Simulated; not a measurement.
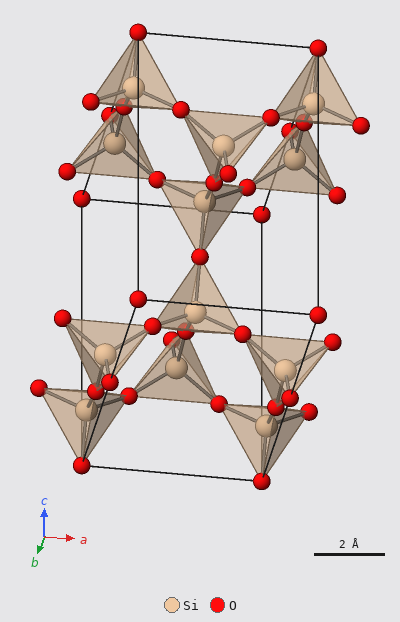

The input geometry (polyhedral view of the cell 2 times as large as that of the calculation, set on its symmetry axes, seen at an oblique angle; polyhedra are completed across the faces of the cell). An atom can appear more than once, as a periodic image.

## Single-point calculation of SiO₂

System: SiO₂ (Imma, 12 atoms in the cell).
Method: DFT LDA, scalar-relativistic, plane waves, PAW, no spin polarisation.

The structure derives from a Materials Project entry.

## Input
```yaml
crystal:
  lattice:
    - [-2.6150634384, 4.7378721332, 4.4366927626]
    - [2.6150634384, -4.7378721332, 4.4366927626]
    - [2.6150634384, 4.7378721332, -4.4366927626]
  atoms:
    - { symbol: Si, position: [0.9275554424, 0.844101521, 0.0834539215] }
    - { symbol: Si, position: [0.7393524005, 0.155898479, 0.5834539215] }
    - { symbol: Si, position: [0.0724445576, 0.155898479, 0.9165460785] }
    - { symbol: Si, position: [0.2606475995, 0.844101521, 0.4165460785] }
    - { symbol: O, position: [0.1278353228, 0.8778353228, 0.25] }
    - { symbol: O, position: [0.8721646772, 0.1221646772, 0.75] }
    - { symbol: O, position: [0.7902925021, 0.5, 0.7902925021] }
    - { symbol: O, position: [0.2097074979, 0.0, 0.7097074979] }
    - { symbol: O, position: [0.2097074979, 0.5, 0.2097074979] }
    - { symbol: O, position: [0.7902925021, 1.0, 0.2902925021] }
    - { symbol: O, position: [0.0, 0.0, 0.0] }
    - { symbol: O, position: [0.5, 0.0, 0.5] }
basis:
  ecutwfc: 420
kpoints:
  mp_grid: { grid: [6, 6, 6] }
hamiltonian:
  xc: lda
scf:
  occupations: { method: gaussian, width: 0.05 }
output:
  forces: true
  stress: true
  eigenvalues: true
  write_density: true
  write_potential: true
  elf: true
  volumetric_format: npy
```

Hardware: 2 threads of Arm Neoverse V2, 24 GiB of memory available, shared host.

Command:
```bash
dft run input.yaml --threads 2 --pin off --max-ram 5120MiB --backend cpu --events-out ev --progress --plain --runs-dir out
```

## Output
```
Engine: dft, aarch64-unknown-linux-gnu
Pseudopotentials: kind: paw
Pseudopotential: Si, paw, valence charge 4, recommended cutoff 420 eV (normal), Si.paw
Pseudopotential: O, paw, valence charge 6, recommended cutoff 420 eV (normal), O.paw
Functional definition: SPW92
  exchange = slater_x
  correlation = pw_c
Crystal: 12 atoms, lattice volume = 219.880 Å³
Basis set: ecut = 420 eV, 4281 PW (Γ)
Bands: 44, of which v1, the nominal top of the filled ones, is band 32 counted from 1 (31 counted from 0)
Symmetry: 8 space group operations
Space group: Imma (ITA 74), of the structure as read, at distance tolerance 6.0e-5 Å
k-points: 46 of 216
Non-local potential: Si, projectors of the file, l = 0: 2, l = 1: 2, l = 2: 2
Non-local potential: O, projectors of the file, l = 0: 2, l = 1: 2, l = 2: 1
PAW form: soft (Blöchl's): semilocal exchange-correlation on the pseudo side does not see the compensation charge
PAW frozen core: Si, regenerated for the run's functional, and the local potential with it (the file was generated under x = pbe(κ = 0.804, μ = 0.2195149727645171), c = pbe(β = 0.06672455060314922))
PAW frozen core: O, regenerated for the run's functional, and the local potential with it (the file was generated under x = pbe(κ = 0.804, μ = 0.2195149727645171), c = pbe(β = 0.06672455060314922))
PAW one-centre angular grid: Si, 110 points (default); XC on 64 Gauss nodes
PAW one-centre angular grid: O, 110 points (default); XC on 64 Gauss nodes
Initial density: superposition of atomic densities (neutral atoms: chi_scale 0, normalization atom), corrected by the library's trained network
Initial wavefunctions: pseudopotential atomic-orbital guess
Functional: x = slater, c = lda
SCF iter   1: F=—  HF=-6890.649490 eV  |F-HF|=—  |Δ(HF+E_count)|=         —  Δρ=1.14e-2  dr2=2.53e-1  ethr=1.77e-3  ⟨swp⟩=7.3  Hψ=10951  notcnv=0  defer=61
preconditioner: auto → Resta (q_TF=auto, 2.221 Å⁻¹)  ε∞=2.5  [insulator: Δε(μ)=5.266 eV  Ē_g=16.183 eV  σ=0.050 eV  W_gap=1.00  n_scr=40 (ndim 8)  ℏωp=20.0 eV  f_vac=0.373  D(μ)=0.00/eV (n_scr^D=0)  ε∞_Penn≈2.5  vacuum switching on, ρ_ref=1.9e-2 e/Å³]
SCF iter   2: F=—  HF=-6890.579044 eV  |F-HF|=—  |Δ(HF+E_count)|=   7.04e-2  Δρ=3.17e-3  dr2=7.05e-3  ethr=3.95e-4  ⟨swp⟩=2.3  Hψ=3813  notcnv=0  defer=252
SCF iter   3: F=—  HF=-6890.577086 eV  |F-HF|=—  |Δ(HF+E_count)|=   1.96e-3  Δρ=1.31e-3  dr2=2.01e-3  ethr=1.10e-5  ⟨swp⟩=2.0  Hψ=2835  notcnv=0  defer=252
SCF iter   4: F=—  HF=-6890.576520 eV  |F-HF|=—  |Δ(HF+E_count)|=   5.66e-4  Δρ=4.01e-4  dr2=2.30e-4  ethr=3.15e-6  ⟨swp⟩=1.8  Hψ=2664  notcnv=0  defer=252
SCF iter   5: F=—  HF=-6890.576458 eV  |F-HF|=—  |Δ(HF+E_count)|=   6.16e-5  Δρ=7.84e-5  dr2=1.36e-5  ethr=3.59e-7  ⟨swp⟩=2.0  Hψ=2725  notcnv=0  defer=252
SCF iter   6: F=—  HF=-6890.576477 eV  |F-HF|=—  |Δ(HF+E_count)|=   1.84e-5  Δρ=1.18e-5  dr2=2.98e-7  ethr=2.12e-8  ⟨swp⟩=2.0  Hψ=2777  notcnv=0  defer=252
SCF iter   7: F=-6890.576477 eV  HF=-6890.576477 eV  |F-HF|=1.33e-8  |Δ(HF+E_count)|=   1.57e-7  Δρ=3.75e-6  dr2=2.27e-8  ethr=1.56e-10  ⟨swp⟩=17.8  Hψ=16979  notcnv=0
SCF 1 converged in 7 iterations: F = -6890.576477 eV  dr2 = 2.27e-8
  greatest PAW one-centre occupation: 0.857 electrons in one spin orbital (limit 2), on the O atom at site 9 (counted from 0), in its partial waves of l = 0
```

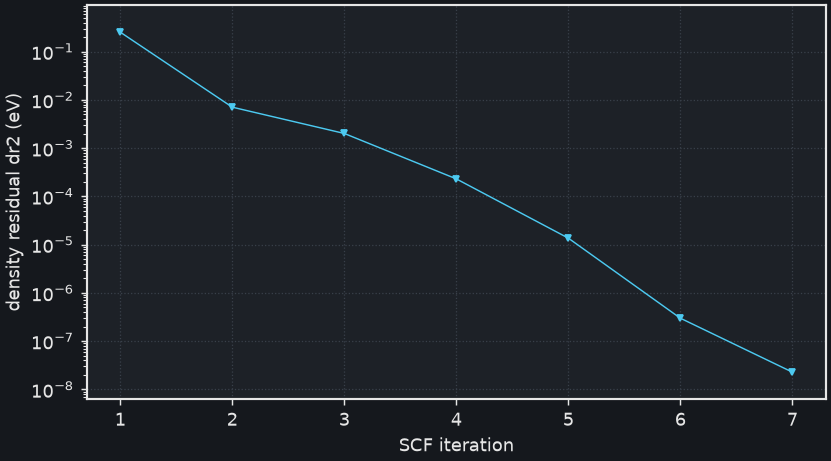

Convergence of the self-consistent field: density residual dr2 against the SCF iteration. The residual falls at every step.

```
SCF converged after 7 iterations
Free energy (F): -6890.576477 eV
Harris-Foulkes:  -6890.576477 eV  (|F-HF|=1.33e-8)
Internal energy: -6890.576477 eV  (E = F + TS)
E sigma→0 (E₀):  -6890.576477 eV
Fermi energy:    1.974799 eV
--- Per-component energies (eV) ---
  E_band       = -497.856225
  E_kinetic    = 1604.440159
  E_local      = -6047.011327  (includes V_loc(G=0)·N_el)
  E_nonlocal   = 502.557339
  E_hartree    = 2350.248503
  E_xc         = -802.501141
  E_vxc        = -939.062254  (∫ρ·V_xc dr)
  E_paw        = -3133.347794  (= ΣΔE_a)
  E_vpaw       = -319.300112  (= ΣTr[D̂ρ^β])
  E_aug_tail   = 0.021399  (compensation charges beyond the density's cutoff)
  E_ewald      = -1366.096309
  E_core_change = 1.112695  (= ΣΔE_core)
  E_smearing   = -0.000000  (= −TS)
  E_closure    = 0.000000  (closes the sum)
  Σ components = -6890.576477   (vs F -6890.576477, Δ=0.00e0)
--- Forces (eV/Å), atoms counted from 1 ---
  atom   1  Si     0.00000000     0.00069977     0.00493099
  atom   2  Si     0.00000000     0.00069977    -0.00493099
  atom   3  Si     0.00000000    -0.00069977    -0.00493099
  atom   4  Si     0.00000000    -0.00069977     0.00493099
  atom   5  O      0.00000000     0.00000000    -0.00193532
  atom   6  O      0.00000000     0.00000000     0.00193532
  atom   7  O      0.00000000    -0.00007839     0.00000000
  atom   8  O      0.00000000     0.00007839     0.00000000
  atom   9  O     -0.00000000     0.00007839     0.00000000
  atom  10  O     -0.00000000    -0.00007839    -0.00000000
  atom  11  O      0.00000000     0.00000000    -0.00000000
  atom  12  O      0.00000000     0.00000000     0.00000000
  max |Σ_I F_I| component: 9.76e-19 eV/Å
--- Stress (GPa, compression-positive) ---
       -0.002711       0.000000       0.000000
        0.000000      -0.046500       0.000000
        0.000000       0.000000      -0.018843
  P = ⅓ Tr σ = -0.0227 GPa (-0.227 kbar)
--- Band table (eV; the first three rows and the last of 46) ---
  k-point 0: bands = ["-20.0738", "-19.1272", "-18.6155", "-18.5625", "-17.9844", "-17.9299", "-17.9177", "-17.9035", "-9.7474", "-9.3040", "-8.7327", "-6.6144", "-6.4938", "-6.4510", "-6.4282", "-5.8891", "-4.2596", "-4.0408", "-3.4321", "-3.3933", "-2.9082", "-2.9046", "-2.8682", "-2.8471", "-2.2621", "-2.2134", "-2.1979", "-2.0378", "-1.7908", "-1.4811", "-1.1950", "-0.7388", "4.6884", "7.6289", "7.9641", "8.1305", "8.3399", "8.3663", "8.7100", "9.0431", "9.0797", "9.4409", "9.5320", "9.8846"]
  k-point 1: bands = ["-20.0050", "-19.0805", "-18.8214", "-18.5202", "-17.9767", "-17.9260", "-17.9181", "-17.9062", "-9.7356", "-9.0102", "-8.7999", "-6.6160", "-6.5694", "-6.4833", "-6.3974", "-5.8718", "-4.2448", "-4.0820", "-3.5505", "-3.3310", "-3.0136", "-2.8978", "-2.8830", "-2.7591", "-2.3877", "-2.2490", "-2.2360", "-1.9049", "-1.7886", "-1.6656", "-1.1231", "-0.9025", "5.0008", "7.6225", "8.0514", "8.1472", "8.4420", "8.7272", "8.8128", "8.9624", "9.1786", "9.3795", "9.4756", "10.0987"]
  k-point 2: bands = ["-19.8070", "-19.1545", "-18.9513", "-18.6052", "-17.9575", "-17.9305", "-17.9135", "-17.9124", "-9.5717", "-8.9969", "-8.3679", "-7.0056", "-6.4997", "-6.4973", "-6.2777", "-5.9098", "-4.2356", "-4.1872", "-3.6097", "-3.3318", "-3.2076", "-2.9715", "-2.8138", "-2.5898", "-2.4984", "-2.3613", "-2.2079", "-2.0921", "-1.9914", "-1.4392", "-1.2715", "-1.0703", "5.8224", "7.6171", "8.1353", "8.1890", "8.3661", "8.4866", "9.0087", "9.1747", "9.5548", "9.6816", "9.7929", "9.8074"]
  k-point 45: bands = ["-19.6791", "-19.6094", "-19.1281", "-17.9482", "-17.9423", "-17.9170", "-17.9086", "-17.9055", "-10.7593", "-8.5064", "-7.5756", "-7.5445", "-6.7686", "-6.2755", "-6.0798", "-6.0629", "-4.1011", "-4.0356", "-3.7092", "-3.5978", "-3.1234", "-2.9349", "-2.8387", "-2.7059", "-2.5678", "-2.5216", "-2.3741", "-2.1029", "-1.3298", "-0.9954", "-0.9814", "-0.7580", "6.6083", "6.7214", "6.9592", "7.1080", "7.9040", "8.1458", "8.2404", "9.4236", "9.4366", "9.5024", "10.2044", "10.2152"]
```

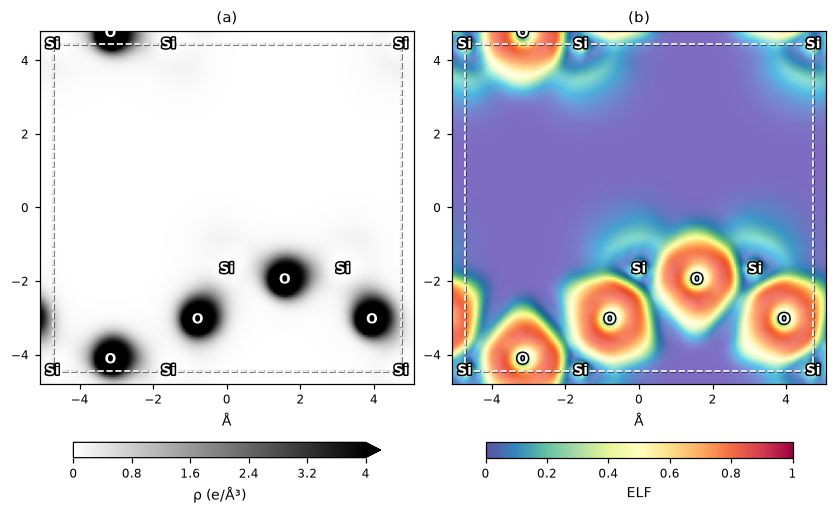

(a) valence charge density (pseudo); (b) ELF on the (100) plane of the conventional cell. The section cuts through Si and O sites. Si–O (1.59 Å): ρ at the midpoint is about 1.3 e/Å³; the ELF peaks at about 0.85 between the atoms (a polar covalent bond). The density dies away to nearly zero in the voids. In a PAW calculation such maps are meaningful between the atoms, not at the nuclei.

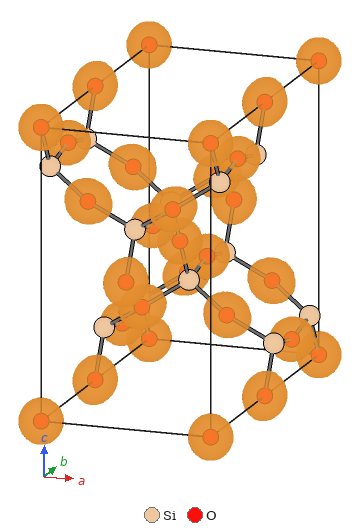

Isosurface of the valence charge density (pseudo) at 1.5 e/Å³ (orange), seen slightly off an axis. Sticks mark near contacts. The outline is the cell set on symmetry axes. At this value the density breaks into separate islands; it holds about 50 % of the electrons treated as valence. It is pinched off along the Si–O (1.59 Å) contacts. On the grid the lowest density along these lines, outside the cores, is 1.1 e/Å³ (Si–O, 1.59 Å).

## Summary

| quantity | value |
| --- | --- |
| outcome | converged |
| space group (tolerance 0.01 Å) | Imma (74) |
| electrons treated | 64 |
| free energy | −6890.5765 eV |
| Fermi energy | 1.975 eV |
| gap on the k-point mesh | 5.43 eV |
| pressure | −0.02 GPa |
| largest force (length of the vector) | 0.005 eV/Å |
| wall time | 16 s (CPU time 32 s) |
| peak memory | 0.63 GiB |
